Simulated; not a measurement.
# From PBE to G0W0: CBrF3 (P2_1/c), part 2 of 3

Aim: the quasiparticle gap of CBrF3 (P2_1/c), starting from PBE.

PBE, then G0W0 on it, plane waves, PAW. Known limits of the many-body steps: finite bands, screening cutoff and k mesh; no spin-orbit coupling in G0W0; screening cutoff under 40 eV in some runs.

So far: The starting structure; Relaxation.

### Step 3. Bands along the symmetry lines

Level of this step: DFT, PBE, plane waves, PAW; PAW set soft_1.

Levels along a band path and on the mesh show where this functional puts the band edges.

input.yaml

```yaml
crystal:
  lattice:
    - [7.9616, 0.0, 0.0]
    - [0.0, 5.8533, 0.0]
    - [-3.0148630402, 0.0, 7.5675568613]
  atoms:
    - { symbol: C, position: [0.8019228836, 0.1087765861, 0.6875466131] }
    - { symbol: C, position: [0.1980771164, 0.6087765861, 0.8124533869] }
    - { symbol: C, position: [0.1980771164, 0.8912234139, 0.3124533869] }
    - { symbol: C, position: [0.8019228836, 0.3912234139, 0.1875466131] }
    - { symbol: Br, position: [0.6476672577, 0.8868198133, 0.741661624] }
    - { symbol: Br, position: [0.3523327423, 0.3868198133, 0.758338376] }
    - { symbol: Br, position: [0.3523327423, 0.1131801867, 0.258338376] }
    - { symbol: Br, position: [0.6476672577, 0.6131801867, 0.241661624] }
    - { symbol: F, position: [0.9620068759, 0.121725103, 0.8217929354] }
    - { symbol: F, position: [0.0379931241, 0.621725103, 0.6782070646] }
    - { symbol: F, position: [0.0379931241, 0.878274897, 0.1782070646] }
    - { symbol: F, position: [0.9620068759, 0.378274897, 0.3217929354] }
    - { symbol: F, position: [0.7241975736, 0.3156138772, 0.6613413935] }
    - { symbol: F, position: [0.2758024264, 0.8156138772, 0.8386586065] }
    - { symbol: F, position: [0.2758024264, 0.6843861228, 0.3386586065] }
    - { symbol: F, position: [0.7241975736, 0.1843861228, 0.1613413935] }
    - { symbol: F, position: [0.8298667462, 0.0478050269, 0.5413839642] }
    - { symbol: F, position: [0.1701332538, 0.5478050269, 0.9586160358] }
    - { symbol: F, position: [0.1701332538, 0.9521949731, 0.4586160358] }
    - { symbol: F, position: [0.8298667462, 0.4521949731, 0.0413839642] }
kpoints:
  mp_grid: { grid: [4, 4, 4] }
  band_path:
    path:
      - [0.0, 0.0, 0.0]
      - [0.0, 0.5, 0.0]
      - [0.0, 0.5, 0.5]
      - [0.0, 0.0, 0.5]
      - [0.0, 0.0, 0.0]
      - [-0.5, 0.0, 0.5]
      - [-0.5, 0.5, 0.5]
      - [0.0, 0.5, 0.0]
      - [-0.5, 0.5, 0.0]
      - [-0.5, 0.0, 0.0]
      - [0.0, 0.0, 0.0]
    npoints: 10
hamiltonian:
  xc: pbe
  pseudopotentials: { kind: paw, paw: { folder: soft_1 } }
scf:
  occupations: { method: fermi_dirac, width: 0.02 }
  n_extra_bands: 10
output:
  eigenvalues: true
  forces: true
  stress: true
  write_density: true
  write_potential: true
  elf: true
  volumetric_format: npy
```

The run is started by

```console
$ dft run input.yaml --threads 2 --pin off --max-ram 92160MiB --backend cuda --events-out ev --progress --plain --runs-dir out --devices 1 --max-vram 13GiB
```

Numbers of over 12 decimals in the logs are rounded to 6 here.

The program printed:

```text
[...]
GPUs: using 1 of 1 available (devices: 1).
[...]
GPU FFT provider: cuFFT
GPU libraries: cuBLAS 13.8.2, cuFFT 12.4.0, cuSOLVER 12.3.4
Crystal: 20 atoms, lattice volume = 352.661 Å³
Basis set: ecut = 420 eV, 6897 PW (Γ), exchange–correlation on 108×80×120 points (8 copies of the dense FFT grid, shifted against one another)
Bands: 74, of which v1, the nominal top of the filled ones, is band 64 counted from 1 (63 counted from 0)
Symmetry: 4 space group operations
[...]
k-points: 30 of 64
[...]
GPU buffer pool allocated for 129600 grid points (all kernels)
[...]
SCF iter   1: F=—  HF=-21834.561106 eV  |F-HF|=—  |Δ(HF+E_count)|=         —  Δρ=6.68e-2  dr2=1.39e1  ethr=3.10e-3  ⟨swp⟩=7.1  Hψ=9280  notcnv=0
[...]
SCF iter  10: F=-21830.083820 eV  HF=-21830.083820 eV  |F-HF|=4.28e-8  |Δ(HF+E_count)|=   7.70e-7  Δρ=3.29e-6  dr2=5.06e-8  ethr=7.81e-11  ⟨swp⟩=24.9  Hψ=26435  notcnv=0
SCF 1 converged in 10 iterations: F = -21830.083820 eV  dr2 = 5.06e-8
[...]
NSCF: frozen V_eff on 101 k-points
SCF converged after 10 iterations
Free energy (F): -21830.083820 eV
[...]
Internal energy: -21830.083820 eV  (E = F + TS)
E sigma→0 (E₀):  -21830.083820 eV
Fermi energy:    2.528712 eV
[...]
--- Forces (eV/Å), atoms counted from 1 ---
  atom   1  C      0.00248335    -0.00079418    -0.00026283
  atom   2  C     -0.00248335    -0.00079418     0.00026283
  atom   3  C     -0.00248335     0.00079418     0.00026283
  atom   4  C      0.00248335     0.00079418    -0.00026283
  atom   5  Br     0.00014639     0.00065367     0.00008460
  atom   6  Br    -0.00014639     0.00065367    -0.00008460
  atom   7  Br    -0.00014639    -0.00065367    -0.00008460
  atom   8  Br     0.00014639    -0.00065367     0.00008460
  atom   9  F     -0.00100572    -0.00036662     0.00051188
  atom  10  F      0.00100572    -0.00036662    -0.00051188
  atom  11  F      0.00100572     0.00036662    -0.00051188
  atom  12  F     -0.00100572     0.00036662     0.00051188
  atom  13  F     -0.00103067     0.00060249    -0.00000902
  atom  14  F      0.00103067     0.00060249     0.00000902
  atom  15  F      0.00103067    -0.00060249     0.00000902
  atom  16  F     -0.00103067    -0.00060249    -0.00000902
  atom  17  F     -0.00094298    -0.00059187    -0.00022231
  atom  18  F      0.00094298    -0.00059187     0.00022231
  atom  19  F      0.00094298     0.00059187     0.00022231
  atom  20  F     -0.00094298     0.00059187    -0.00022231
  max |Σ_I F_I| component: 4.34e-19 eV/Å
--- Stress (GPa, compression-positive) ---
        1.436531      -0.000000       0.033407
       -0.000000       1.391847       0.000000
        0.033406       0.000000       1.421384
  P = ⅓ Tr σ = 1.4166 GPa (14.166 kbar)
--- Band table (eV; the first three rows and the last of 30) ---
  k-point 0: bands = [... 60 lower, -0.1499, -0.0677, -0.0212, -0.0044, 4.9616, 5.2392, 5.4454, 5.5725, ... 6 higher]
  k-point 1: bands = [... 60 lower, -0.1134, -0.1029, -0.0718, 0.0205, 4.9895, 5.1835, 5.4964, 5.5749, ... 6 higher]
  k-point 2: bands = [... 60 lower, -0.1218, -0.1218, -0.0171, -0.0171, 5.0729, 5.0729, 5.5603, 5.5603, ... 6 higher]
  k-point 29: bands = [... 60 lower, -0.2237, -0.2237, -0.0637, -0.0637, 5.2536, 5.2536, 5.4068, 5.4068, ... 6 higher]
```

Run time: 18 s. Hardware: 1 × NVIDIA H100 80GB HBM3 (shared by 6 runs) with 2 threads of AMD EPYC 7R13 (Zen 3), shared host; peak memory 1.3 GiB.

Reading the cycles: dr2 is the Hartree energy of the density residual (eV), the measure of convergence; HF is the Harris–Foulkes estimate of the energy, which meets the free energy F at convergence.

This step gave:

| Item | Value |
| --- | --- |
| pressure | 1.417 GPa |
| filled bands | 64 |
| gap | 4.897 eV |
| valence top at | k = (-0.500, 0.350, 0.000) |
| conduction bottom at | Γ |
| least direct gap | 4.954 eV |

Over mesh and path the gap is 4.897 eV, from k = (-0.500, 0.350, 0.000) to k = Γ. The least direct gap found is 4.954 eV, at k = (0.000, 0.000, 0.150). On the 4×4×4 mesh alone the same run gives 4.906 eV, so that mesh misses an edge of PBE: 4.906 − 4.897 = +0.009 eV.

Electronic bands along the path, in eV, zero at the top of the highest nominally filled band:

```tsv
point	band 61	band 62	band 63	band 64	band 65	band 66	band 67	band 68
Γ	-0.21	-0.13	-0.09	-0.07	4.90	5.17	5.38	5.51
Z	-0.35	-0.35	-0.04	-0.04	5.26	5.26	5.44	5.44
D	-0.33	-0.33	-0.17	-0.17	5.26	5.26	5.40	5.40
B	-0.19	-0.19	-0.08	-0.08	5.01	5.01	5.50	5.50
Γ	-0.21	-0.13	-0.09	-0.07	4.90	5.17	5.38	5.51
A	-0.17	-0.17	-0.09	-0.09	5.10	5.10	5.54	5.54
E	-0.29	-0.29	-0.13	-0.13	5.19	5.19	5.34	5.34
Z	-0.35	-0.35	-0.04	-0.04	5.26	5.26	5.44	5.44
C2	-0.34	-0.34	-0.02	-0.02	5.21	5.21	5.37	5.37
Y2	-0.27	-0.15	-0.11	-0.09	4.98	5.24	5.50	5.52
Γ	-0.21	-0.13	-0.09	-0.07	4.90	5.17	5.38	5.51
```

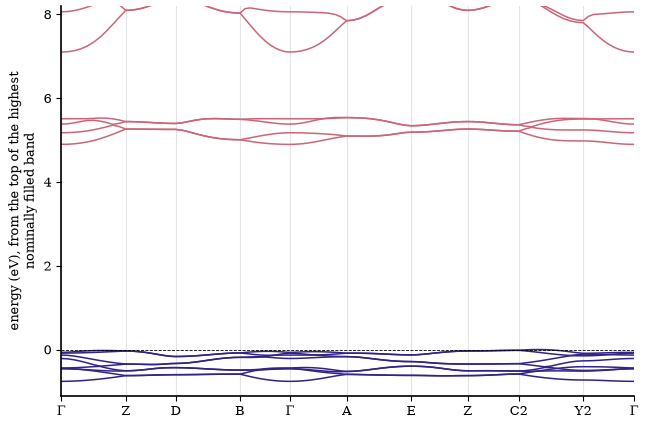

Electronic bands along the path; lines of filled and empty bands in two colours.

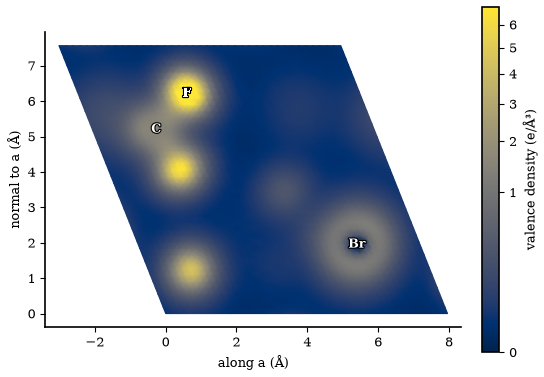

Valence density in the ac plane at fractional y = 0.109, with atoms of C and Br and F within 0.2 Å of it. It is the smooth field of the valence electrons, not physical close to the nuclei. The map starts off the cell's origin, so that atoms lie inside it. The colour scale is stretched toward low values.

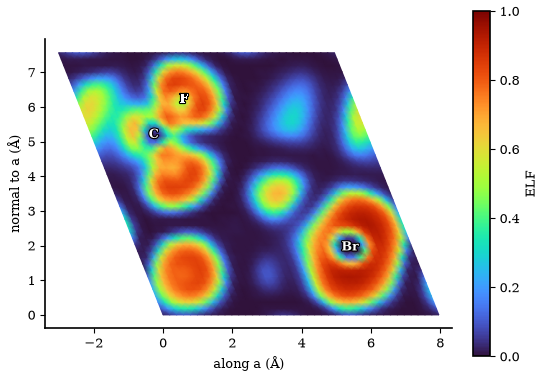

ELF in the ac plane at fractional y = 0.109, with atoms of C and Br and F within 0.2 Å of it. It is the smooth field of the valence electrons, not physical close to the nuclei. The map starts off the cell's origin, so that atoms lie inside it.

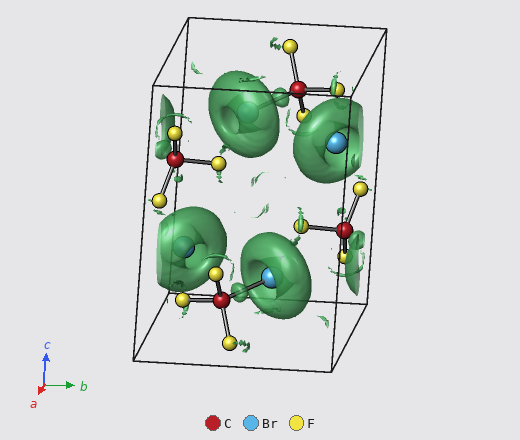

Surface of ELF = 0.85. Bonds to atoms that aren't drawn are left out.

### Step 4. The quasiparticle correction

G0W0 replaces the xc potential by a self-energy built once from the orbitals of the start. Levels are corrected in the window of bands that the input names, at points of the mesh.

This step: G0W0 on PBE, plane waves, PAW; PAW set soft_1.

Edit input.yaml of step 3 so:

```diff
@@ -27,17 +27,3 @@
 kpoints:
-  mp_grid: { grid: [4, 4, 4] }
-  band_path:
-    path:
-      - [0.0, 0.0, 0.0]
-      - [0.0, 0.5, 0.0]
-      - [0.0, 0.5, 0.5]
-      - [0.0, 0.0, 0.5]
-      - [0.0, 0.0, 0.0]
-      - [-0.5, 0.0, 0.5]
-      - [-0.5, 0.5, 0.5]
-      - [0.0, 0.5, 0.0]
-      - [-0.5, 0.5, 0.0]
-      - [-0.5, 0.0, 0.0]
-      - [0.0, 0.0, 0.0]
-    npoints: 10
+  mp_grid: { grid: [2, 2, 2] }
 hamiltonian:
@@ -46,11 +32,8 @@
 scf:
-  occupations: { method: fermi_dirac, width: 0.02 }
-  n_extra_bands: 10
-output:
-  eigenvalues: true
-  forces: true
-  stress: true
-  write_density: true
-  write_potential: true
-  elf: true
-  volumetric_format: npy
+  occupations: { method: fixed }
+gw:
+  n_empty_bands: 1052
+  ecut_chi: 120.0
+  qp_bands: [v4, c4]
+  qp_kpoints: band_edges
+  screening: { model: contour_deformation }
```

The program printed:

```text
GPUs: using 1 of 1 available (devices: 1).
[...]
GPU FFT provider: cuFFT
GPU libraries: cuBLAS 13.8.2, cuFFT 12.4.0, cuSOLVER 12.3.4
Crystal: 20 atoms, lattice volume = 352.661 Å³
Basis set: ecut = 420 eV, 6897 PW (Γ)
Bands: 84, of which v1, the nominal top of the filled ones, is band 64 counted from 1 (63 counted from 0)
Symmetry: 4 space group operations
[...]
k-points: 8
[...]
GPU buffer pool allocated for 129600 grid points (all kernels)
[...]
SCF iter   1: F=—  HF=-21834.562592 eV  |F-HF|=—  |Δ(HF+E_count)|=         —  Δρ=6.67e-2  dr2=1.39e1  ethr=3.10e-3  ⟨swp⟩=5.0  Hψ=2449  notcnv=0  defer=135
[...]
SCF iter  10: F=-21830.083603 eV  HF=-21830.083603 eV  |F-HF|=1.51e-8  |Δ(HF+E_count)|=   2.35e-7  Δρ=1.58e-6  dr2=1.13e-8  ethr=7.81e-11  ⟨swp⟩=13.2  Hψ=2983  notcnv=0
SCF 1 converged in 10 iterations: F = -21830.083603 eV  dr2 = 1.13e-8
[...]
the band table was solved once the SCF had ended and its energy, with any forces and stress, was formed, with the checks that follow a solve (2711 applications of the Hamiltonian). They found nothing against the state; the energy, forces and stress were not computed again (output.eigenvalues in the input reference)
[...]
G₀W₀ screening: q 1/8
[... further progress lines ...]
[...]
SCF converged after 10 iterations
Free energy (F): -21830.083603 eV
[...]
Internal energy: -21830.083603 eV  (E = F + TS)
E sigma→0 (E₀):  -21830.083603 eV
Fermi energy:    0.045670 eV
[...]
--- Band table (eV; the first three rows and the last of 8) ---
  k-point 0: bands = [... 60 lower, -0.1494, -0.0673, -0.0209, -0.0039, 4.9618, 5.2394, 5.4456, 5.5727, ... 16 higher]
  k-point 1: bands = [... 60 lower, -0.1213, -0.1213, -0.0167, -0.0167, 5.0731, 5.0731, 5.5605, 5.5605, ... 16 higher]
  k-point 2: bands = [... 60 lower, -0.2823, -0.2823, 0.0290, 0.0290, 5.3272, 5.3272, 5.5062, 5.5062, ... 16 higher]
  k-point 7: bands = [... 60 lower, -0.2233, -0.2233, -0.0634, -0.0634, 5.2538, 5.2538, 5.4070, 5.4070, ... 16 higher]
--- G₀W₀: contour deformation, 6 samples at zero and on the imaginary axis and 0 off it, 8 q-points, 1052 empty bands' worth ---
  eigenvalues of the whole cell's RPA ε∞ on this k-mesh (on a slab, of 1 + 4πα/V) = 1.9447, 2.1251, 2.1579; static W/v taken at q = 0 is 0.479663
  gw.qp_kpoints: band_edges: 8 of 8 stored k-points solved, in 1 pass; an edge of the gap read off the rows below is read off those points alone
    ik  band        ε_KS         Σx   Σc(E_QP)       V_xc       Z   E_QP_lin       E_QP  E_QP is
     0    61     -0.1494   -20.7593     2.1855   -16.3667  0.8247    -2.4102    -2.3565  root
     0    62     -0.0673   -20.5510     2.0861   -16.2772  0.8250    -2.3074    -2.2549  root
     0    63     -0.0209   -20.4329     2.0490   -16.1985  0.8258    -2.2579    -2.2062  root
     0    64     -0.0039   -20.7404     2.0950   -16.4640  0.8252    -2.2366    -2.1853  root
     0    65      4.9618   -10.1963    -3.4030   -15.5359  0.8360     6.9276     6.8984  root
     0    66      5.2394   -10.7965    -3.4936   -16.3153  0.8324     7.2991     7.2645  root
     0    67      5.4456   -10.7602    -3.5188   -16.2163  0.8374     7.4150     7.3827  root
     0    68      5.5727   -11.3782    -3.6231   -17.0967  0.8291     7.7099     7.6682  root
     1    61     -0.1213   -20.8175     2.1682   -16.4648  0.8243    -2.3586    -2.3059  root
     1    62     -0.1213   -20.8175     2.1682   -16.4648  0.8243    -2.3586    -2.3059  root
     1    63     -0.0167   -20.5373     2.0678   -16.2783  0.8256    -2.2597    -2.2079  root
     1    64     -0.0167   -20.5373     2.0678   -16.2783  0.8256    -2.2597    -2.2079  root
     1    65      5.0731   -10.3848    -3.4301   -15.7786  0.8349     7.0676     7.0367  root
     1    66      5.0731   -10.3848    -3.4301   -15.7786  0.8349     7.0676     7.0367  root
     1    67      5.5605   -11.3853    -3.6066   -17.0653  0.8304     7.6740     7.6339  root
     1    68      5.5605   -11.3853    -3.6066   -17.0653  0.8304     7.6740     7.6339  root
     2    61     -0.2823   -20.6485     2.2060   -16.2393  0.8232    -2.5416    -2.4855  root
     2    62     -0.2823   -20.6485     2.2060   -16.2393  0.8232    -2.5416    -2.4855  root
     2    63      0.0290   -20.4948     2.0324   -16.2767  0.8260    -2.2078    -2.1566  root
     2    64      0.0290   -20.4948     2.0324   -16.2767  0.8260    -2.2078    -2.1566  root
     2    65      5.3272   -10.9586    -3.5020   -16.4895  0.8317     7.3918     7.3561  root
     2    66      5.3272   -10.9586    -3.5020   -16.4895  0.8317     7.3918     7.3561  root
     2    67      5.5062   -11.3256    -3.5817   -16.9987  0.8291     7.6378     7.5976  root
     2    68      5.5062   -11.3256    -3.5817   -16.9987  0.8291     7.6378     7.5976  root
     3    61     -0.2675   -20.3311     2.1374   -15.9785  0.8239    -2.5391    -2.4827  root
     3    62     -0.2675   -20.3311     2.1374   -15.9785  0.8239    -2.5391    -2.4827  root
     3    63     -0.1024   -20.3904     2.0849   -16.1050  0.8255    -2.3561    -2.3029  root
     3    64     -0.1024   -20.3904     2.0849   -16.1050  0.8255    -2.3561    -2.3029  root
     3    65      5.3195   -10.9028    -3.4998   -16.4217  0.8323     7.3737     7.3386  root
     3    66      5.3195   -10.9028    -3.4998   -16.4217  0.8323     7.3737     7.3386  root
     3    67      5.4614   -11.1683    -3.5594   -16.7968  0.8300     7.5693     7.5306  root
     3    68      5.4614   -11.1683    -3.5594   -16.7968  0.8300     7.5693     7.5306  root
     4    61     -0.2060   -20.6251     2.1899   -16.2168  0.8246    -2.4794    -2.4244  root
     4    62     -0.0861   -20.2921     2.0500   -16.0445  0.8258    -2.3366    -2.2837  root
     4    63     -0.0457   -20.7494     2.1245   -16.4454  0.8248    -2.2770    -2.2252  root
     4    64     -0.0250   -20.7061     2.1004   -16.4215  0.8251    -2.2609    -2.2092  root
     4    65      5.0442   -10.5471    -3.3969   -15.9103  0.8344     7.0411     7.0103  root
     4    66      5.3062   -11.0759    -3.5079   -16.6388  0.8310     7.3975     7.3612  root
     4    67      5.5676   -11.3367    -3.6351   -17.0717  0.8286     7.7096     7.6675  root
     4    68      5.5798   -11.5411    -3.5882   -17.2074  0.8299     7.6984     7.6578  root
[...]
6    65      5.2755   -10.7513    -3.4939   -16.2502  0.8330     7.3146     7.2803  root
     6    66      5.2755   -10.7513    -3.4939   -16.2502  0.8330     7.3146     7.2803  root
     6    67      5.4299   -10.9514    -3.5678   -16.5721  0.8313     7.5203     7.4828  root
     6    68      5.4299   -10.9514    -3.5678   -16.5721  0.8313     7.5203     7.4828  root
     7    61     -0.2233   -20.5031     2.1502   -16.1470  0.8240    -2.4844    -2.4292  root
     7    62     -0.2233   -20.5031     2.1502   -16.1470  0.8240    -2.4844    -2.4292  root
     7    63     -0.0634   -20.4248     2.0728   -16.1560  0.8256    -2.3120    -2.2594  root
     7    64     -0.0634   -20.4248     2.0728   -16.1560  0.8256    -2.3120    -2.2594  root
     7    65      5.2538   -10.4724    -3.4923   -15.9416  0.8346     7.2635     7.2307  root
     7    66      5.2538   -10.4724    -3.4923   -15.9416  0.8346     7.2635     7.2307  root
     7    67      5.4070   -11.0222    -3.5507   -16.6250  0.8311     7.4965     7.4591  root
     7    68      5.4070   -11.0222    -3.5507   -16.6250  0.8311     7.4965     7.4591  root
```

The job ended after 82 s (1 × NVIDIA H100 80GB HBM3 (shared by 6 runs) with 2 threads; peak memory 3.2 GiB).

This step gave:

```yaml
bands_summed: 1116
rpa_eps_infinity_on_this_mesh_eigenvalues: 1.945, 2.125, 2.158
plane_waves_in_the_screening_matrix: 1037
q_points_in_the_mesh: 8
g0w0_gap_over_the_corrected_points: 9.031 eV
k_of_the_valence_top: -0.5, -0.5, 0
k_of_the_conduction_bottom: 0, 0, 0
starting_gap_on_the_mesh: 4.916 eV
z_at_the_valence_top: 0.8258
z_at_the_conduction_bottom: 0.8360
least_direct_g0w0_gap_over_the_corrected_points: 9.084 eV
```

Over all 8 irreducible mesh points the G0W0 gap is 9.031 eV, from k = (-0.500, -0.500, 0.000) to k = Γ. The PBE gap of this run on the mesh is 4.916 eV. The two states that bound the G0W0 gap lie that far apart at the start, so the correction of the gap is 9.031 − 4.916 = +4.115 eV. The start of this run differs from the step before in mesh (4×4×4 and 2×2×2).

Labels follow the order of the start: v1 is the top filled band, c1 the lowest empty one; levels that stay degenerate share a row, the window can cut a multiplet, doubted levels are not marked in this list, bands outside the window were not corrected, and the list may be a part of the corrected levels. Levels before and after the correction, in eV, zero at the valence-band top of each column:

```tsv
	conduction bottom	valence top
Kohn-Sham	4.92	0.00
G0W0	9.03	0.00
```

```tsv
	level	occupation	energy (eV)
Kohn-Sham	Γ v3	2	-0.113
Kohn-Sham	Γ v2	2	-0.067
Kohn-Sham	Γ v1	2	-0.050
Kohn-Sham	Γ c1	0	4.916
Kohn-Sham	Γ c2	0	5.194
Kohn-Sham	Γ c3	0	5.400
Kohn-Sham	(-0.5 -0.5 0) v3	2	-0.319
Kohn-Sham	(-0.5 -0.5 0) v2-v1	2	0.000
Kohn-Sham	(-0.5 -0.5 0) c1-c2	0	5.230
Kohn-Sham	(-0.5 -0.5 0) c3	0	5.384
G0W0	Γ v3	2	-0.122
G0W0	Γ v2	2	-0.073
G0W0	Γ v1	2	-0.053
G0W0	Γ c1	0	9.031
G0W0	Γ c2	0	9.397
G0W0	Γ c3	0	9.515
G0W0	(-0.5 -0.5 0) v3	2	-0.334
G0W0	(-0.5 -0.5 0) v2-v1	2	0.000
G0W0	(-0.5 -0.5 0) c1-c2	0	9.413
G0W0	(-0.5 -0.5 0) c3	0	9.616
```

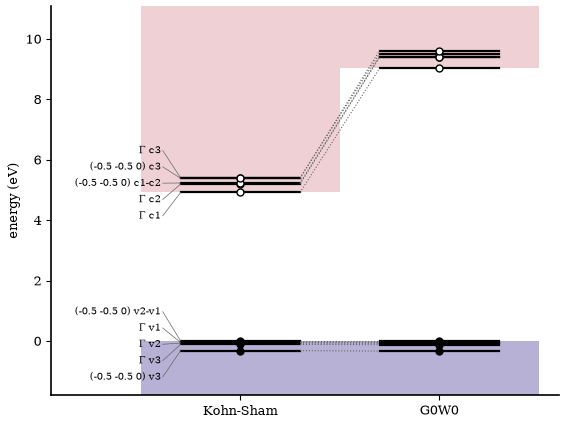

Levels before and after the correction. Shaded: valence and conduction bands. Filled marks are occupied levels, open marks empty ones.

The parts of the quasiparticle energy for the two states that bound the G0W0 gap, in eV on the run's own scale (QP = start + Σx + Σc − Vxc, with Σc at the quasiparticle energy):

```tsv
edge	k	band	start	Σx	Σc	Vxc	Z	QP
valence top	(-0.500, -0.500, 0.000)	63	0.046	−20.649	2.057	−16.413	0.826	−2.133
conduction bottom	Γ	65	4.962	−10.196	−3.403	−15.536	0.836	6.898
```

(Part 2 of 3 ends here.)

[Paths, hosts, dates, memory and timing lines, banners, echoed tables and standing remarks are left out of the program output.]

[Logs are printed without paths, hosts, clocks, repeated set-up lines and the standing remarks that a program may print on its own settings, such as how far it seeks lower states.]

[Runs of the session that timed out or met a known fault of the program may be left out.]

[Cells called generated may have been cut or substituted from an entry of the Crystallography Open Database or the Materials Project.]

[Hosts, paths, dates, database ids (printed as entryN), source tags and the programs' standing remarks are cut or masked in the printed files.]

[Where an RPA ε∞ is given, it is that of the G0W0 mesh and is not shown converged in it. Names of k-points follow the symmetry that the program found, which can be lower than the space group named. Band edges on a path are those of the sampled points; other points can move an edge, and change direct to indirect where valleys lie close.]

[Hybrid gaps are those of their k-mesh and are not shown converged in it.]
